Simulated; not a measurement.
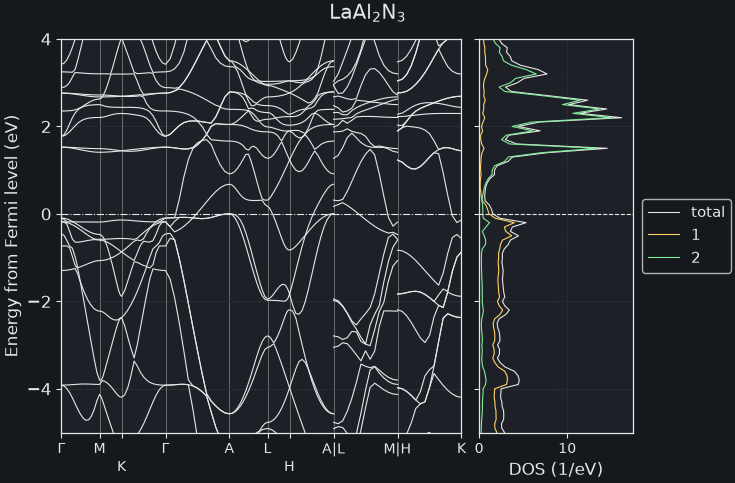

Band structure and density of states. Energies are counted from the Fermi level. The partial curves are projected on Löwdin-orthogonalised atomic shells.

System: LaAl2N3, space group P6/mmm, 6 atoms in the cell.

Method: DFT PBE, scalar-relativistic, plane waves, PAW, no spin polarisation, 12×12×14 k mesh, Gaussian smearing of 0.1 eV.

> The numbered curves are projections. Which is which? The candidates: La, N.

1 is N; 2 is La.

> Is there a gap at the Fermi level?

A metal: bands cross the Fermi level along this path.

The structure is an invented one, so it need not be a known or stable phase.

The PBE single point behind this took 57 s of wall time on one thread of Intel Xeon Platinum 8488C (Sapphire Rapids). Shared host; development build.
